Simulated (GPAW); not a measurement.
Consider MgCr2O4 (Fd-3m).

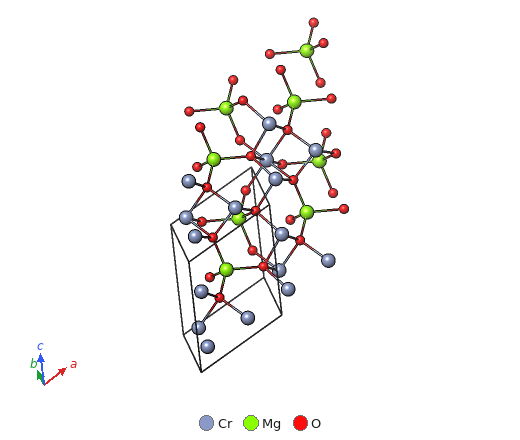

The structure (chromium light blue, magnesium green, oxygen red). Bonds to atoms that aren't drawn are left out. 2×1×2 cells are drawn.

```cif
data_structure
_symmetry_space_group_name_H-M 'P 1'
_symmetry_Int_Tables_number 1
_cell_length_a 5.8894
_cell_length_b 5.8894
_cell_length_c 5.8894
_cell_angle_alpha 60.000
_cell_angle_beta 60.000
_cell_angle_gamma 60.000
_cell_volume 144.44
loop_
_atom_site_label
_atom_site_type_symbol
_atom_site_fract_x
_atom_site_fract_y
_atom_site_fract_z
_atom_site_occupancy
Cr1 Cr 0.12500 0.62500 0.12500 1
Cr2 Cr 0.12500 0.12500 0.62500 1
Cr3 Cr 0.62500 0.12500 0.12500 1
Cr4 Cr 0.12500 0.12500 0.12500 1
Mg5 Mg 0.75000 0.75000 0.75000 1
Mg6 Mg 0.50000 0.50000 0.50000 1
O7 O 0.88628 0.88628 0.34114 1
O8 O 0.36372 0.90885 0.36372 1
O9 O 0.88628 0.88628 0.88628 1
O10 O 0.90885 0.36372 0.36372 1
O11 O 0.88628 0.34114 0.88628 1
O12 O 0.36372 0.36372 0.90885 1
O13 O 0.34114 0.88628 0.88628 1
O14 O 0.36372 0.36372 0.36372 1
```

Absorber: atom 1, with 6 O at 1.99 Å (octahedral, site symmetry -3m). Method: GPAW, LDA + U (Cr 3 eV), full core hole (charged cell), 14-atom cell with 5.9 Å between holes, 4×4×4 k points, dipole transitions, Gaussian full width 1.08 eV up to 4 eV, rising linearly to 3.5 eV at 25 eV.

**Question.** Predict the near-edge structure at the Cr K edge.

Main maxima up to 30 eV above the zero (height): 18.6 eV (3.25). A K edge sees empty p states. The first eV above the zero hold little dipole weight, as the lowest empty bands are of d character; the main edge, of 4p character, rises through 0.6 near 10 eV above the zero. The total-energy difference plus the lowest empty eigenvalue puts the zero at 5970.85 eV. The tabulated edge of the element is 5989 eV. The functional and the charged cell's background leave an error in such absolute values: in the free atom LDA prices this hole 14.7 eV below PBE (computed apart), and PBE is itself good to a few eV.

The Cr K spectrum (energy from the lowest empty level; intensity scaled to a mean of 1 over the first 20 eV):

```
E (eV)  intensity
  -2.0       0.00
  -0.5       0.00
   1.0       0.01
   2.5       0.01
   4.0       0.03
   5.5       0.06
   7.0       0.18
   8.5       0.25
  10.0       0.61
  11.5       1.04
  13.0       1.25
  14.5       1.42
  16.0       1.99
  17.5       2.89
  19.0       3.20
  20.5       2.23
  22.0       1.18
  23.5       0.82
  25.0       0.79
  26.5       0.85
  28.0       1.01
  29.5       1.33
  31.0       1.70
```

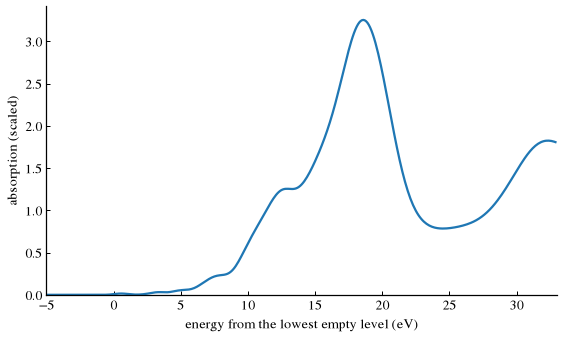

The Cr K edge.

The hole lies in one spin channel, while the script sums the empty states of both and takes the lower zero; where the two channels are split, this blurs and shifts the curve. Quadrupole 1s→3d transitions, which feed the pre-edge, are not in the dipole spectrum. The spins start antiferromagnetically in a simple order, which needn't be the measured one; gap and edge can depend on it. The holes are only 5.9 Å apart, so the shape is probably not converged with cell size; no larger cell was run here. The mesh is coarse (0.33 Å⁻¹ between points), so small maxima may be mesh ripples. Lifetime broadening is put in by hand, and intensities beyond about 20 eV depend on it and on the partial waves. The structure is a published determination, not relaxed.

Wall times of the underlying runs (GPAW, LDA+U, spin-polarised, MgCr2O4, 14 atoms, cutoff 500 eV), all on 4 MPI ranks of Intel Xeon Platinum 8259CL at 2.50GHz (Skylake/Cascade Lake), shared host:

| run | k-mesh | spectrum's k-mesh | empty bands | core hole | wall time |
| --- | --- | --- | --- | --- | --- |
| SCF | 3×3×3 | – | – | – | 68 s |
| core-level spectrum | 4×4×4 | 4×4×4 | 109 | FCH | 5.3 min |

[Banner, clock and machine lines of the logs are left out without a mark of their own.]

[Logs are printed without paths, hosts, clocks, repeated set-up lines and the standing remarks that a program may print on its own settings, such as how far it seeks lower states.]

[Hosts, paths, dates, database ids (printed as entryN), source tags and the programs' standing remarks are cut or masked in the printed files.]

[Lists of maxima count a maximum above −3 eV only where it reaches 4 % of the highest in the window and stands out from its surroundings by 2 % of it (1.5 % where it reaches 55 %); shoulders and weaker maxima are passed over, and of the rest the first, up to two pre-edge ones and the few strongest are named.]
